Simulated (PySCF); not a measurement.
# r2SCAN/STO-3G run of CH4S (methanethiol)

What is the vertical ionisation energy of CH4S (methanethiol) at r2SCAN/STO-3G? 

The calculation is run with PySCF 2.14.0.

5 further runs of the same task are left out: 5 set aside as unsound or not needed.

**What was measured.**

From NIST CCCBDB, for the gas: vertical ionisation energy 9.44 eV.

The runs below are set against these values where they give the same quantity.

**1. The molecule**

The species is CH4S (6 atoms), meant as a singlet with charge 0. As SMILES, `CS`. The coordinates come from a PBE0-D4/def2-TZVP relaxation.

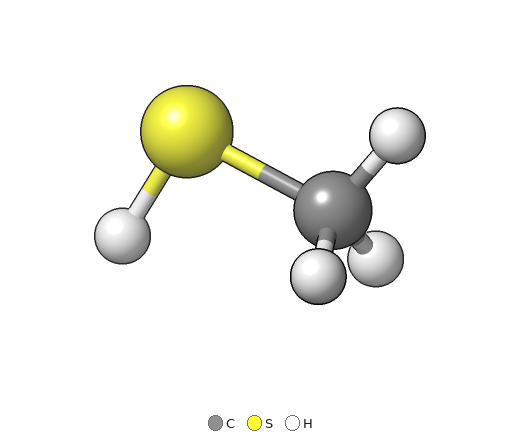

Viewed from a chosen angle; carbon grey, sulfur yellow, hydrogen white.

**2. The energy at r2SCAN/STO-3G**

calc.py reads:

```python
from pyscf import gto, dft

mol = gto.Mole()
mol.atom = '''
C       -0.144730      -0.282510      -0.375110
S        0.565000       0.041950       1.253720
H       -1.183620       0.040360      -0.430010
H       -0.109440      -1.363350      -0.511920
H        0.439040       0.186520      -1.166170
H        0.433740       1.377050       1.229490
'''
mol.basis = 'sto-3g'
mol.spin = 0
mol.max_memory = 1860
mol.verbose = 4
mol.build()

calc0 = dft.RKS(mol)
calc0.xc = 'r2scan'
calc0.grids.level = 5
calc0.conv_tol = 1e-10
calc0.kernel()
if not calc0.converged:
    calc0 = calc0.newton().run(calc0.mo_coeff, calc0.mo_occ)

etot = calc0.e_tot
print(f'total energy: {etot:.8f} hartree')
```

Started as:

```console
$ OMP_NUM_THREADS=1 python calc.py
```

Log:

```text
PySCF version 2.14.0

[INPUT] num. atoms = 6
[INPUT] num. electrons = 26
[INPUT] charge = 0
[INPUT] spin (= nelec alpha-beta = 2S) = 0
[INPUT] symmetry False subgroup None
[INPUT] Mole.unit = angstrom
[INPUT] Symbol           X                Y                Z      unit          X                Y                Z       unit  Magmom
[INPUT]  1 C     -0.144730000000  -0.282510000000  -0.375110000000 AA   -0.273500062008  -0.533866527451  -0.708855166586 Bohr   0.0
[INPUT]  2 S      0.565000000000   0.041950000000   1.253720000000 AA    1.067695260379   0.079274010926   2.369187436890 Bohr   0.0
[INPUT]  3 H     -1.183620000000   0.040360000000  -0.430010000000 AA   -2.236717635558   0.076269346387  -0.812601130824 Bohr   0.0
[INPUT]  4 H     -0.109440000000  -1.363350000000  -0.511920000000 AA   -0.206811627072  -2.576358111926  -0.967388597687 Bohr   0.0
[INPUT]  5 H      0.439040000000   0.186520000000  -1.166170000000 AA    0.829665357729   0.352471716754  -2.203741914684 Bohr   0.0
[INPUT]  6 H      0.433740000000   1.377050000000   1.229490000000 AA    0.819649809269   2.602247359832   2.323399372891 Bohr   0.0

nuclear repulsion = 56.5351497866072
number of shells = 12
number of NR pGTOs = 54
number of NR cGTOs = 18
basis = sto-3g
ecp = {}

******** <class 'pyscf.dft.rks.RKS'> ********
method = RKS
initial guess = minao
damping factor = 0
level_shift factor = 0
DIIS = <class 'pyscf.scf.diis.CDIIS'>
diis_start_cycle = 1
diis_space = 8
diis_damp = 0
SCF conv_tol = 1e-10
SCF conv_tol_grad = None
SCF max_cycles = 50
direct_scf = True
direct_scf_tol = 1e-13
XC library pyscf.dft.libxc version 7.0.0
    S. Lehtola, C. Steigemann, M. J.T. Oliveira, and M. A.L. Marques.,  SoftwareX 7, 1–5 (2018)
XC functionals = r2scan
    J. W. Furness, A. D. Kaplan, J. Ning, J. P. Perdew, and J. Sun.,  J. Phys. Chem. Lett. 11, 8208-8215 (2020)
    J. W. Furness, A. D. Kaplan, J. Ning, J. P. Perdew, and J. Sun.,  J. Phys. Chem. Lett. 11, 9248-9248 (2020)
    J. W. Furness, A. D. Kaplan, J. Ning, J. P. Perdew, and J. Sun.,  J. Phys. Chem. Lett. 11, 8208-8215 (2020)
    J. W. Furness, A. D. Kaplan, J. Ning, J. P. Perdew, and J. Sun.,  J. Phys. Chem. Lett. 11, 9248-9248 (2020)
radial grids:
    Treutler-Ahlrichs [JCP 102, 346 (1995); DOI:10.1063/1.469408] (M4) radial grids

becke partition: Becke, JCP 88, 2547 (1988); DOI:10.1063/1.454033
pruning grids: <function nwchem_prune>
grids dens level: 5
symmetrized grids: False
atomic radii adjust function: <function treutler_atomic_radii_adjust>
small_rho_cutoff = 0
Set gradient conv threshold to 1e-05
Initial guess from minao.
tot grids = 180192
init E= -433.519201031899
  HOMO = -0.216743303606002  LUMO = 0.118550919551756  gap/eV = 9.12382
cycle= 1 E= -433.75021078687  delta_E= -0.231  |g|= 0.16  |ddm|= 2.81
  HOMO = -0.0445034281031972  LUMO = 0.247109938048352  gap/eV = 7.93520
cycle= 2 E= -433.755793547503  delta_E= -0.00558  |g|= 0.121  |ddm|= 0.607
  HOMO = -0.0789547997917735  LUMO = 0.224917034772913  gap/eV = 8.26877
cycle= 3 E= -433.762694194247  delta_E= -0.0069  |g|= 0.0106  |ddm|= 0.264
  HOMO = -0.079023762457826  LUMO = 0.223350648571155  gap/eV = 8.22803
cycle= 4 E= -433.762728867226  delta_E= -3.47e-05  |g|= 0.00352  |ddm|= 0.0188
  HOMO = -0.0791937893806297  LUMO = 0.223597587304081  gap/eV = 8.23937
cycle= 5 E= -433.762732999022  delta_E= -4.13e-06  |g|= 0.00051  |ddm|= 0.00652
  HOMO = -0.0791114303977833  LUMO = 0.22360234695426  gap/eV = 8.23726
cycle= 6 E= -433.762733123919  delta_E= -1.25e-07  |g|= 2.11e-05  |ddm|= 0.00124
  HOMO = -0.0791199456484754  LUMO = 0.223594766090889  gap/eV = 8.23729
cycle= 7 E= -433.762733124175  delta_E= -2.57e-10  |g|= 5.57e-07  |ddm|= 5.87e-05
  HOMO = -0.0791198198374738  LUMO = 0.223594899848474  gap/eV = 8.23729
cycle= 8 E= -433.762733124175  delta_E= 1.14e-13  |g|= 5.41e-08  |ddm|= 1.48e-06
  HOMO = -0.0791198459457735  LUMO = 0.223594880938535  gap/eV = 8.23729
Extra cycle  E= -433.762733124175  delta_E= 2.84e-13  |g|= 2.33e-08  |ddm|= 1.8e-07
converged SCF energy = -433.762733124175
total energy: -433.76273312 hartree
```

It took 3.3 s on 1 thread of Arm Neoverse V2, shared host; peak memory 0.2 GiB.

**3. The doublet cation, same level**

input.py reads:

```python
from pyscf import gto, dft

molecule = gto.M(
    atom=[
    ('C', (-0.144730, -0.282510, -0.375110)),
    ('S', (0.565000, 0.041950, 1.253720)),
    ('H', (-1.183620, 0.040360, -0.430010)),
    ('H', (-0.109440, -1.363350, -0.511920)),
    ('H', (0.439040, 0.186520, -1.166170)),
    ('H', (0.433740, 1.377050, 1.229490)),
],
    charge=1,
    max_memory=1860,
    verbose=4,
    basis='sto-3g',
    spin=1,
)

mf = dft.UKS(molecule, xc='r2scan')
mf.grids.level = 5
mf.conv_tol = 1e-10
mf.kernel()
if not mf.converged:
    mf = mf.newton().run(mf.mo_coeff, mf.mo_occ)

e_final = mf.e_tot
print('Final energy', e_final)
```

Started as:

```console
$ OMP_NUM_THREADS=1 python input.py
```

Log:

```text
PySCF version 2.14.0

[INPUT] num. atoms = 6
[INPUT] num. electrons = 25
[INPUT] charge = 1
[INPUT] spin (= nelec alpha-beta = 2S) = 1
[INPUT] symmetry False subgroup None
[INPUT] Mole.unit = angstrom
[INPUT] Symbol           X                Y                Z      unit          X                Y                Z       unit  Magmom
[INPUT]  1 C     -0.144730000000  -0.282510000000  -0.375110000000 AA   -0.273500062008  -0.533866527451  -0.708855166586 Bohr   0.0
[INPUT]  2 S      0.565000000000   0.041950000000   1.253720000000 AA    1.067695260379   0.079274010926   2.369187436890 Bohr   0.0
[INPUT]  3 H     -1.183620000000   0.040360000000  -0.430010000000 AA   -2.236717635558   0.076269346387  -0.812601130824 Bohr   0.0
[INPUT]  4 H     -0.109440000000  -1.363350000000  -0.511920000000 AA   -0.206811627072  -2.576358111926  -0.967388597687 Bohr   0.0
[INPUT]  5 H      0.439040000000   0.186520000000  -1.166170000000 AA    0.829665357729   0.352471716754  -2.203741914684 Bohr   0.0
[INPUT]  6 H      0.433740000000   1.377050000000   1.229490000000 AA    0.819649809269   2.602247359832   2.323399372891 Bohr   0.0

nuclear repulsion = 56.5351497866072
number of shells = 12
number of NR pGTOs = 54
number of NR cGTOs = 18
basis = sto-3g
ecp = {}

******** <class 'pyscf.dft.uks.UKS'> ********
method = UKS
initial guess = minao
damping factor = 0
level_shift factor = 0
DIIS = <class 'pyscf.scf.diis.CDIIS'>
diis_start_cycle = 1
diis_space = 8
diis_damp = 0
SCF conv_tol = 1e-10
SCF conv_tol_grad = None
SCF max_cycles = 50
direct_scf = True
direct_scf_tol = 1e-13
number electrons alpha = 13  beta = 12
XC library pyscf.dft.libxc version 7.0.0
    S. Lehtola, C. Steigemann, M. J.T. Oliveira, and M. A.L. Marques.,  SoftwareX 7, 1–5 (2018)
XC functionals = r2scan
    J. W. Furness, A. D. Kaplan, J. Ning, J. P. Perdew, and J. Sun.,  J. Phys. Chem. Lett. 11, 8208-8215 (2020)
    J. W. Furness, A. D. Kaplan, J. Ning, J. P. Perdew, and J. Sun.,  J. Phys. Chem. Lett. 11, 9248-9248 (2020)
    J. W. Furness, A. D. Kaplan, J. Ning, J. P. Perdew, and J. Sun.,  J. Phys. Chem. Lett. 11, 8208-8215 (2020)
    J. W. Furness, A. D. Kaplan, J. Ning, J. P. Perdew, and J. Sun.,  J. Phys. Chem. Lett. 11, 9248-9248 (2020)
radial grids:
    Treutler-Ahlrichs [JCP 102, 346 (1995); DOI:10.1063/1.469408] (M4) radial grids

becke partition: Becke, JCP 88, 2547 (1988); DOI:10.1063/1.454033
pruning grids: <function nwchem_prune>
grids dens level: 5
symmetrized grids: False
atomic radii adjust function: <function treutler_atomic_radii_adjust>
small_rho_cutoff = 0
Set gradient conv threshold to 1e-05
tot grids = 180192
init E= -433.519201031899
[... the frontier-level lines of each cycle are left out ...]

cycle= 1 E= -433.492336039764  delta_E= 0.0269  |g|= 0.108  |ddm|= 2.05
cycle= 2 E= -433.496372891723  delta_E= -0.00404  |g|= 0.0868  |ddm|= 0.361
cycle= 3 E= -433.503189060883  delta_E= -0.00682  |g|= 0.0306  |ddm|=  0.2
cycle= 4 E= -433.503850395689  delta_E= -0.000661  |g|= 0.00444  |ddm|= 0.0445
cycle= 5 E= -433.503873680278  delta_E= -2.33e-05  |g|= 0.00142  |ddm|= 0.0112
cycle= 6 E= -433.503876605209  delta_E= -2.92e-06  |g|= 0.000507  |ddm|= 0.00462
cycle= 7 E= -433.503877008616  delta_E= -4.03e-07  |g|= 8.87e-05  |ddm|= 0.00175
cycle= 8 E= -433.503877022046  delta_E= -1.34e-08  |g|= 1.63e-05  |ddm|= 0.000339
cycle= 9 E= -433.503877022489  delta_E= -4.43e-10  |g|= 3.89e-06  |ddm|= 5.23e-05
cycle= 10 E= -433.503877022516  delta_E= -2.73e-11  |g|= 7.81e-07  |ddm|= 1.38e-05
Extra cycle  E= -433.503877022517  delta_E= -1.19e-12  |g|= 6.53e-07  |ddm|= 2.83e-06
converged SCF energy = -433.503877022517  <S^2> = 0.75297917  2S+1 = 2.002977
Final energy -433.5038770225174
```

It took 6.3 s on 1 thread of Arm Neoverse V2, shared host; peak memory 0.21 GiB.

**4. Outcome**

At r2SCAN/STO-3G:

```
                                          quantity          value
                        singlet CH4S: total energy  -433.76273 Eh
                       singlet CH4S: dipole moment         0.99 D
                         singlet CH4S: HOMO energy       -2.15 eV
                         singlet CH4S: LUMO energy        6.08 eV
                       singlet CH4S: HOMO–LUMO gap        8.24 eV
                      doublet cation: total energy  -433.50388 Eh
doublet cation: HOMO energy (highest over α and β)      -14.33 eV
 doublet cation: LUMO energy (lowest over α and β)      -11.49 eV
                              doublet cation: ⟨S²⟩          0.753
vertical ionisation energy (to the doublet cation)       7.044 eV
```

Removing an electron at fixed nuclei costs 7.04 eV (162 kcal/mol). −ε(HOMO) before ionisation, 2.15 eV, is 4.89 eV below this ionisation energy. The measured vertical value is 9.44 eV (NIST CCCBDB): this level is 2.40 eV (25 %) too low. In a minimal basis such a difference can be off by several eV, whatever the method. Mulliken charges (singlet CH4S) run from -0.32 on C1 to +0.09 on H4; they depend strongly on the basis. Mulliken charges (doublet cation) run from -0.32 on C1 to +0.65 on S2.
